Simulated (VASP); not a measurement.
# Gap, carriers and strain in PbS, part 6 of 9

Wanted: where the band edges of PbS lie, how heavy the carriers are and how strain moves the gap. The start is a computed cell from the Materials Project.

VASP 6.6.1, plane waves and PAW; the level of theory is named at each step.

So far, least gap on mesh and path (eV): step 3 (bands on a dense mesh, LDA) 0.305; step 5 (bands with spin-orbit coupling, LDA, spin-orbit coupling) 0.0590; step 8 (bands on the mesh of the strain series, LDA) 0.306.

### Step 10. Bands of the strained cell, strain hydrostatic -0.5 %

Level of this step: LDA; plane waves and PAW (Pb_d, S) (VASP).

The gap is read at the strained, relaxed geometry.

INCAR reads:

```
SYSTEM = PbS
PREC = Accurate
ENCUT = 400
EDIFF = 1E-06
NELM = 100
ISMEAR = 0
SIGMA = 0.02
LREAL = .FALSE.
ALGO = Normal
GGA = CA
NBANDS = 22
LORBIT = 11
LWAVE = .FALSE.
LCHARG = .FALSE.
KPAR = 4
ISIF = 2
```

POSCAR reads:

```
PbS
1.0
    2.1020987069      1.2136472541      3.4346564200
   -2.1020987069      1.2136472541      3.4346564200
    0.0000000000     -2.4272945082      3.4346564200
Pb S
1 1
Direct
    0.0194513410      0.0194513410      0.0194513410
    0.5249466590      0.5249466590      0.5249466590
```

KPOINTS reads:

```
Automatic mesh
0
Gamma
8 8 8
0 0 0
```

KPOINTS_OPT reads:

```
Line mode
16
Line-mode
Reciprocal
  0.00000000   0.00000000   0.00000000 GAMMA
  0.50000000   0.00000000   0.00000000 L

  0.50000000   0.00000000   0.00000000 L
  0.50000000   0.24990571  -0.24990571 B1

  0.75009429   0.50000000   0.24990571 B
  0.50000000   0.50000000   0.50000000 Z

  0.50000000   0.50000000   0.50000000 Z
  0.00000000   0.00000000   0.00000000 GAMMA

  0.00000000   0.00000000   0.00000000 GAMMA
  0.37495286   0.00000000  -0.37495286 X

  0.62504714   0.37495286   0.00000000 Q
  0.50000000   0.50000000   0.00000000 F

  0.50000000   0.50000000   0.00000000 F
  0.62504714   0.62504714   0.24990571 P1

  0.62504714   0.62504714   0.24990571 P1
  0.50000000   0.50000000   0.50000000 Z

  0.50000000   0.00000000   0.00000000 L
  0.75009429   0.37495286   0.37495286 P
```

The projector-augmented-wave data sets are Pb_d and S (LDA family, release 64).

Launch:

```
mpirun -np 4 vasp_std
```

The log of the run:

```text
[... set-up lines as in an earlier step ...]
 entering main loop
       N       E                     dE             d eps       ncg     rms          rms(c)
DAV:   1     0.157615306243E+03    0.15762E+03   -0.76207E+03  2888   0.819E+02
DAV:   2     0.230140397949E+01   -0.15531E+03   -0.14620E+03  3034   0.254E+02
DAV:   3    -0.101008010528E+02   -0.12402E+02   -0.12293E+02  3632   0.760E+01
DAV:   4    -0.104230431921E+02   -0.32224E+00   -0.32199E+00  3394   0.128E+01
DAV:   5    -0.104348053998E+02   -0.11762E-01   -0.11762E-01  4160   0.247E+00    0.440E+00
DAV:   6    -0.998646275133E+01    0.44834E+00   -0.10339E+00  4580   0.601E+00    0.311E+00
DAV:   7    -0.997970814634E+01    0.67546E-02   -0.97912E-02  3564   0.126E+00    0.173E+00
DAV:   8    -0.997576301235E+01    0.39451E-02   -0.11153E-02  3382   0.794E-01    0.199E-01
DAV:   9    -0.997530865736E+01    0.45435E-03   -0.22227E-03  4358   0.290E-01    0.902E-02
DAV:  10    -0.997534135394E+01   -0.32697E-04   -0.16667E-04  3250   0.581E-02    0.804E-02
DAV:  11    -0.997533341035E+01    0.79436E-05   -0.23651E-05  3662   0.361E-02    0.102E-02
DAV:  12    -0.997533340388E+01    0.64661E-08   -0.41551E-07  2258   0.544E-03
   1 F= -.99753334E+01 E0= -.99753334E+01  d E =-.258309E-18
 Start KPOINTS_OPT (optional k-point list driver)
k-point batch [1-65\144]
       N       E                     dE             ncg
DAV:   1     0.364171477186E+04   -0.22881E+05     2896
DAV:   2    -0.636074488099E+04   -0.10002E+05     3086
DAV:   3    -0.716966689278E+04   -0.80892E+03     3594
DAV:   4    -0.719067647369E+04   -0.21010E+02     3402
DAV:   5    -0.719143755823E+04   -0.76108E+00     3816
DAV:   6    -0.719147101575E+04   -0.33458E-01     3806
DAV:   7    -0.719147223559E+04   -0.12198E-02     4104
DAV:   8    -0.719147224532E+04   -0.97290E-05     2838
DAV:   9    -0.719147224588E+04   -0.56756E-06     2454
[...]
k-point batch [131-144\144]
       N       E                     dE             ncg
DAV:   1     0.303986966180E+05   -0.72407E+04      622
DAV:   2     0.282576293513E+05   -0.21411E+04      648
DAV:   3     0.280884462172E+05   -0.16918E+03      816
DAV:   4     0.280839664961E+05   -0.44797E+01      724
DAV:   5     0.280837953295E+05   -0.17117E+00      876
DAV:   6     0.280837890141E+05   -0.63154E-02      840
DAV:   7     0.280837889008E+05   -0.11334E-03      892
DAV:   8     0.280837889001E+05   -0.69454E-06      552
```

Elapsed: 15 s, on 4 MPI ranks of AMD EPYC 9R45, shared host; peak memory 0.7 GiB; 57 s of CPU time.

OUTCAR, selected parts (step 10):

```text
   NELECT =      20.0000    total number of electrons

 E-fermi :   5.6187

 k-point     1 :       0.0000    0.0000    0.0000
  band No.  band energies     occupation
    ...
      6      -8.0113      2.00000
      7      -0.5988      2.00000
      8       3.3681      2.00000
      9       3.3681      2.00000
     10       3.3717      2.00000
     11      10.5085      0.00000
     12      10.5344      0.00000
     13      10.5344      0.00000
     14      12.1681      0.00000
     15      12.1681      0.00000
    ...

  Total       -0.9591147     -0.9591147     -0.9536546      0.0000000     -0.0000000      0.0000000
  in kB      -29.2281274    -29.2281274    -29.0617373      0.0000000     -0.0000000      0.0000000
  external PRESSURE =     -29.1726640 kB  Pullay stress =       0.0000000 kB

 POSITION                                       TOTAL-FORCE (eV/Angst)
 -----------------------------------------------------------------------------------
      0.00000      0.00000      0.20043         0.000000     -0.000000      0.003616
      0.00000      0.00000      5.40903         0.000000      0.000000     -0.003616
 -----------------------------------------------------------------------------------
    total drift:                                0.000000     -0.000000      0.000978

  FREE ENERGIE OF THE ION-ELECTRON SYSTEM (eV)
  ---------------------------------------------------
  free  energy   TOTEN  =        -9.9753334039 eV

  energy  without entropy=       -9.9753334039  energy(sigma->0) =       -9.97533340

[... 9 parts as in an earlier step ...]

[... 8 further parts left out ...]
```

This step gave:

| Item | Value |
| --- | --- |
| SCF cycles | 12 |
| bands | 22 |
| Fermi energy | 5.619 eV |
| pressure | -2.917 GPa |
| least gap on mesh and path | 0.2567 eV |
| least direct gap on mesh and path | 0.2567 eV |

The electronic bands at the labelled points (eV, zero at the valence-band top; v1 is the highest filled band, c1 the lowest empty one):

| point | v4 | v3 | v2 | v1 | c1 | c2 | c3 | c4 |
| --- | --- | --- | --- | --- | --- | --- | --- | --- |
| Γ | -6.08 | -2.11 | -2.11 | -2.11 | 5.03 | 5.06 | 5.06 | 6.69 |
| L | -8.87 | -1.72 | -1.72 | 0.00 | 0.26 | 1.87 | 1.88 | 8.47 |
| B1 | -7.99 | -4.40 | -4.40 | -0.98 | 2.08 | 4.57 | 4.57 | 8.05 |
| jump to B | -7.99 | -4.40 | -4.40 | -0.98 | 2.08 | 4.57 | 4.57 | 8.05 |
| Z | -8.86 | -1.71 | -1.71 | -0.05 | 0.31 | 1.87 | 1.87 | 8.47 |
| Γ | -6.08 | -2.11 | -2.11 | -2.11 | 5.03 | 5.06 | 5.06 | 6.69 |
| X | -8.02 | -4.75 | -2.89 | -2.47 | 3.23 | 4.04 | 4.95 | 6.12 |
| jump to Q | -8.02 | -4.75 | -2.89 | -2.47 | 3.23 | 4.04 | 4.95 | 6.12 |
| F | -7.26 | -5.17 | -3.40 | -3.39 | 3.75 | 5.46 | 5.55 | 5.57 |
| P1 | -8.02 | -4.75 | -2.90 | -2.47 | 3.23 | 4.04 | 4.95 | 6.13 |
| Z | -8.86 | -1.71 | -1.71 | -0.05 | 0.31 | 1.87 | 1.87 | 8.47 |
| jump to L | -8.87 | -1.72 | -1.72 | 0.00 | 0.26 | 1.87 | 1.88 | 8.47 |
| P | -8.02 | -4.75 | -2.90 | -2.47 | 3.23 | 4.04 | 4.95 | 6.13 |

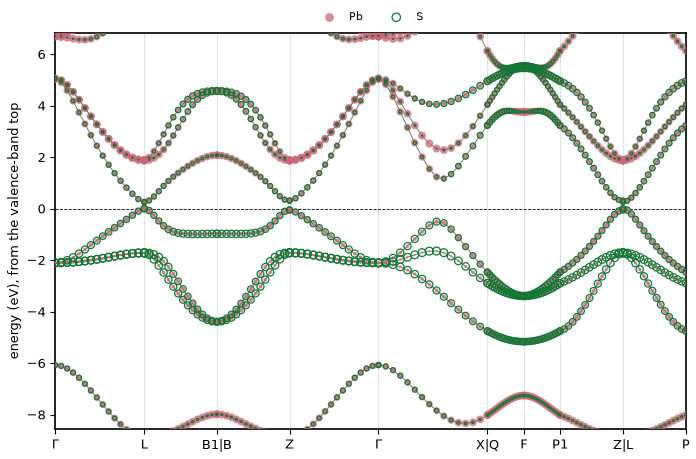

Electronic bands along the path; dots are coloured as in the legend, and their area grows with the weight.

Between step 8 and this run (strain hydrostatic -0.5 %) the value for the least gap on mesh and path moves from 0.306 eV to 0.257 eV.

### Step 11. Strained cell, atoms relaxed, strain hydrostatic 0.5 %

Edit INCAR of step 10 so:

```diff
@@ -10,3 +10,3 @@
 GGA = CA
-NBANDS = 22
+NBANDS = 16
 LORBIT = 11
@@ -15,2 +15,5 @@
 KPAR = 4
+IBRION = 2
+NSW = 30
 ISIF = 2
+EDIFFG = -0.003
```

POSCAR reads:

```
PbS
1.0
    2.1232253271      1.2258447139      3.4691755800
   -2.1232253271      1.2258447139      3.4691755800
    0.0000000000     -2.4516894278      3.4691755800
Pb S
1 1
Direct
    0.0194340000      0.0194340000      0.0194340000
    0.5249640000      0.5249640000      0.5249640000
```

KPOINTS is that of step 10.

Launch:

```
mpirun -np 4 vasp_std
```

The log of the run:

```text
[... set-up lines as in an earlier step ...]
 entering main loop
       N       E                     dE             d eps       ncg     rms          rms(c)
DAV:   1     0.139411248255E+03    0.13941E+03   -0.81827E+03  2080   0.111E+03
DAV:   2    -0.166936212144E+00   -0.13958E+03   -0.13492E+03  2256   0.296E+02
DAV:   3    -0.102074001571E+02   -0.10040E+02   -0.10002E+02  2760   0.839E+01
DAV:   4    -0.104138831259E+02   -0.20648E+00   -0.20642E+00  2560   0.146E+01
[...]
DAV:  10    -0.993951485799E+01   -0.21896E-04   -0.16079E-04  2520   0.741E-02    0.568E-02
DAV:  11    -0.993951138395E+01    0.34740E-05   -0.16533E-05  2880   0.416E-02    0.778E-03
DAV:  12    -0.993951133308E+01    0.50866E-07   -0.61839E-07  1848   0.108E-02
   1 F= -.99395113E+01 E0= -.99395113E+01  d E =-.993951E+01
[... from here on, the cycles between the ionic steps are left out ...]
   2 F= -.99395224E+01 E0= -.99395224E+01  d E =-.111016E-04
   3 F= -.99395564E+01 E0= -.99395564E+01  d E =-.450598E-04
   4 F= -.99396255E+01 E0= -.99396255E+01  d E =-.114152E-03
   5 F= -.99397673E+01 E0= -.99397673E+01  d E =-.255940E-03
   6 F= -.99400328E+01 E0= -.99400328E+01  d E =-.521444E-03
   7 F= -.99401781E+01 E0= -.99401781E+01  d E =-.666765E-03
   8 F= -.99402095E+01 E0= -.99402095E+01  d E =-.698179E-03
   9 F= -.99402206E+01 E0= -.99402206E+01  d E =-.709285E-03
[...]
reached required accuracy - stopping structural energy minimisation
```

Elapsed: 22 s, on 4 MPI ranks; peak memory 0.56 GiB; 84 s of CPU time.

Parts of OUTCAR (step 11):

```text
  Total       -1.4332838     -1.4332838     -1.3507695      0.0000000      0.0000000      0.0000000
  in kB      -42.3870991    -42.3870991    -39.9468705      0.0000000      0.0000000      0.0000000
  external PRESSURE =     -41.5736896 kB  Pullay stress =       0.0000000 kB

 POSITION                                       TOTAL-FORCE (eV/Angst)
 -----------------------------------------------------------------------------------
      0.00000      0.00000      0.16181         0.000000      0.000000     -0.000257
      0.00000      0.00000      5.50403         0.000000     -0.000000      0.000257
 -----------------------------------------------------------------------------------
    total drift:                               -0.000000     -0.000000      0.000215

  FREE ENERGIE OF THE ION-ELECTRON SYSTEM (eV)
  ---------------------------------------------------
  free  energy   TOTEN  =        -9.9402206184 eV

  energy  without entropy=       -9.9402206184  energy(sigma->0) =       -9.94022062

[... 2 parts as in an earlier step ...]

[... 2 further parts left out ...]
[key lines of the parts left out:]
E-fermi :   5.1308
```

The steps of the relaxation:

| step | energy less that of the first step (eV) | largest force (eV/Å) |
| --- | --- | --- |
| 1 | 0.0000 | 0.0107 |
| 2 | 0.0000 | 0.0100 |
| 3 | 0.0000 | 0.0101 |
| 4 | -0.0001 | 0.0103 |
| 5 | -0.0003 | 0.0114 |
| 6 | -0.0005 | 0.0089 |
| 7 | -0.0007 | 0.0074 |
| 8 | -0.0007 | 0.0030 |
| 9 | -0.0007 | 0.0003 |

The atoms that moved most (Å):

| atom | dx | dy | dz | length |
| --- | --- | --- | --- | --- |
| Pb1 | 0.000 | 0.000 | -0.040 | 0.040 |
| S2 | 0.000 | 0.000 | 0.040 | 0.040 |

Final coordinates:

```
Pb S
1.0
     2.12323    1.22584    3.46918
    -2.12323    1.22584    3.46918
     0.00000   -2.45169    3.46918
Pb S
1 1
Cartesian
  0.0000 0.0000 0.1618
  0.0000 0.0000 5.5040
```

The relaxation ends 0.4 meV an atom lower, with a largest force of 2.6e-4 eV/Å.

### Step 12. Bands of the strained cell, strain hydrostatic 0.5 %

Edit INCAR of step 11 so:

```diff
@@ -10,3 +10,3 @@
 GGA = CA
-NBANDS = 16
+NBANDS = 22
 LORBIT = 11
@@ -15,5 +15,2 @@
 KPAR = 4
-IBRION = 2
-NSW = 30
 ISIF = 2
-EDIFFG = -0.003
```

POSCAR reads:

```
PbS
1.0
    2.1232253271      1.2258447139      3.4691755800
   -2.1232253271      1.2258447139      3.4691755800
    0.0000000000     -2.4516894278      3.4691755800
Pb S
1 1
Direct
    0.0155473152      0.0155473152      0.0155473152
    0.5288506848      0.5288506848      0.5288506848
```

KPOINTS is that of step 11.

KPOINTS_OPT is that of step 10.

Launch:

```
mpirun -np 4 vasp_std
```

The log of the run:

```text
[... set-up lines as in an earlier step ...]
 entering main loop
       N       E                     dE             d eps       ncg     rms          rms(c)
DAV:   1     0.156878800329E+03    0.15688E+03   -0.76578E+03  2882   0.795E+02
DAV:   2     0.254419084088E+01   -0.15433E+03   -0.14421E+03  3018   0.253E+02
DAV:   3    -0.100656221489E+02   -0.12610E+02   -0.12496E+02  3578   0.771E+01
DAV:   4    -0.104068552880E+02   -0.34123E+00   -0.34094E+00  3384   0.129E+01
[...]
DAV:  10    -0.994022844823E+01   -0.33560E-04   -0.18834E-04  3274   0.614E-02    0.783E-02
DAV:  11    -0.994022066037E+01    0.77879E-05   -0.23999E-05  3590   0.341E-02    0.122E-02
DAV:  12    -0.994022061167E+01    0.48703E-07   -0.72425E-07  2318   0.541E-03
   1 F= -.99402206E+01 E0= -.99402206E+01  d E =-.151160E-23
 Start KPOINTS_OPT (optional k-point list driver)
k-point batch [1-65\144]
       N       E                     dE             ncg
DAV:   1     0.351136068082E+04   -0.21521E+05     2888
DAV:   2    -0.674569912755E+04   -0.10257E+05     3070
DAV:   3    -0.756022416104E+04   -0.81453E+03     3562
DAV:   4    -0.758164077159E+04   -0.21417E+02     3400
DAV:   5    -0.758248657707E+04   -0.84581E+00     4050
DAV:   6    -0.758251231029E+04   -0.25733E-01     3644
DAV:   7    -0.758251326161E+04   -0.95131E-03     4276
DAV:   8    -0.758251326865E+04   -0.70382E-05     2648
DAV:   9    -0.758251326911E+04   -0.46013E-06     2502
[...]
k-point batch [131-144\144]
       N       E                     dE             ncg
DAV:   1     0.303829688464E+05   -0.74912E+04      616
DAV:   2     0.282831113281E+05   -0.20999E+04      644
DAV:   3     0.281198975923E+05   -0.16321E+03      804
DAV:   4     0.281158349469E+05   -0.40626E+01      724
DAV:   5     0.281156785342E+05   -0.15641E+00      886
DAV:   6     0.281156736488E+05   -0.48854E-02      780
DAV:   7     0.281156734215E+05   -0.22737E-03      940
DAV:   8     0.281156734206E+05   -0.84174E-06      588
```

The job ended after 16 s (4 MPI ranks; peak memory 0.68 GiB; 60 s of CPU time).

Parts of OUTCAR (step 12):

```text
  Total       -1.4359529     -1.4359529     -1.3539012      0.0000000     -0.0000000      0.0000000
  in kB      -42.4660333    -42.4660333    -40.0394850      0.0000000     -0.0000000      0.0000000
  external PRESSURE =     -41.6571839 kB  Pullay stress =       0.0000000 kB

 POSITION                                       TOTAL-FORCE (eV/Angst)
 -----------------------------------------------------------------------------------
      0.00000      0.00000      0.16181         0.000000      0.000000     -0.000402
      0.00000      0.00000      5.50403         0.000000      0.000000      0.000402
 -----------------------------------------------------------------------------------
    total drift:                               -0.000000     -0.000000      0.000626

  FREE ENERGIE OF THE ION-ELECTRON SYSTEM (eV)
  ---------------------------------------------------
  free  energy   TOTEN  =        -9.9402206117 eV

  energy  without entropy=       -9.9402206117  energy(sigma->0) =       -9.94022061

[... 2 parts as in an earlier step ...]

[... 1 further part left out ...]
[key lines of the parts left out:]
E-fermi :   5.1697
```

The run ends at a pressure of -4.17 GPa, with forces up to 4.0e-4 eV/Å.

### Step 13. Strained cell, atoms relaxed, strain along x -0.5 %

Edit INCAR of step 12 so:

```diff
@@ -10,3 +10,3 @@
 GGA = CA
-NBANDS = 22
+NBANDS = 16
 LORBIT = 11
@@ -15,2 +15,5 @@
 KPAR = 4
+IBRION = 2
+NSW = 30
 ISIF = 2
+EDIFFG = -0.003
```

POSCAR reads:

```
PbS
1.0
    2.1020987069      1.2197459840      3.4519160000
   -2.1020987069      1.2197459840      3.4519160000
    0.0000000000     -2.4394919680      3.4519160000
Pb S
1 1
Direct
    0.0194340000      0.0194340000      0.0194340000
    0.5249640000      0.5249640000      0.5249640000
```

KPOINTS is that of step 12.

Launch:

```
mpirun -np 4 vasp_std
```

The log of the run:

```text
[... set-up lines as in an earlier step ...]
 entering main loop
       N       E                     dE             d eps       ncg     rms          rms(c)
DAV:   1     0.137878731150E+03    0.13788E+03   -0.81892E+03  4808   0.111E+03
DAV:   2    -0.377690992259E+00   -0.13826E+03   -0.13399E+03  5264   0.296E+02
DAV:   3    -0.102200887109E+02   -0.98424E+01   -0.98069E+01  6320   0.838E+01
DAV:   4    -0.104233056154E+02   -0.20322E+00   -0.20316E+00  6104   0.144E+01
[...]
DAV:  10    -0.996496039732E+01   -0.22148E-04   -0.13984E-04  5808   0.711E-02    0.464E-02
DAV:  11    -0.996495724973E+01    0.31476E-05   -0.15087E-05  6792   0.421E-02    0.966E-03
DAV:  12    -0.996495716329E+01    0.86440E-07   -0.61565E-07  4248   0.108E-02
   1 F= -.99649572E+01 E0= -.99649572E+01  d E =-.996496E+01
[...]
reached required accuracy - stopping structural energy minimisation
```

Elapsed: 11 s, on 4 MPI ranks; peak memory 0.7 GiB.

Parts of OUTCAR (step 13):

```text
  Total       -1.0728716     -1.1800347     -1.1553023      0.0000000     -0.0259803      0.0000000
  in kB      -32.3686337    -35.6017536    -34.8555740      0.0000000     -0.7838279      0.0000000
  external PRESSURE =     -34.2753204 kB  Pullay stress =       0.0000000 kB

 POSITION                                       TOTAL-FORCE (eV/Angst)
 -----------------------------------------------------------------------------------
      0.00000      0.00000      0.20125         0.000000     -0.001016     -0.001919
      0.00000      0.00000      5.43639         0.000000      0.001016      0.001919
 -----------------------------------------------------------------------------------
    total drift:                                0.000000     -0.000002      0.000942

  FREE ENERGIE OF THE ION-ELECTRON SYSTEM (eV)
  ---------------------------------------------------
  free  energy   TOTEN  =        -9.9649571633 eV

  energy  without entropy=       -9.9649571633  energy(sigma->0) =       -9.96495716

[... 1 part as in an earlier step ...]

[... 3 further parts left out ...]
[key lines of the parts left out:]
E-fermi :   5.4313
```

The run keeps the 2 symmetry operations of its start, so it cannot find a distortion of lower symmetry.

Hardly anything moved in the relaxation; the energy changed by under 0.2 meV an atom.

(Part 6 of 9 ends here.)

[Lines on the potential files, build, host, timing and source positions are cut from VASP's logs without a mark.]

[Logs are printed without paths, hosts, clocks, repeated set-up lines and the standing remarks that a program may print on its own settings, such as how far it seeks lower states.]

[Hosts, paths, dates, database ids (printed as entryN), source tags and the programs' standing remarks are cut or masked in the printed files.]

[In band tables of VASP the shares of atoms and orbitals are scaled to a sum of 1 inside the atoms' spheres.]
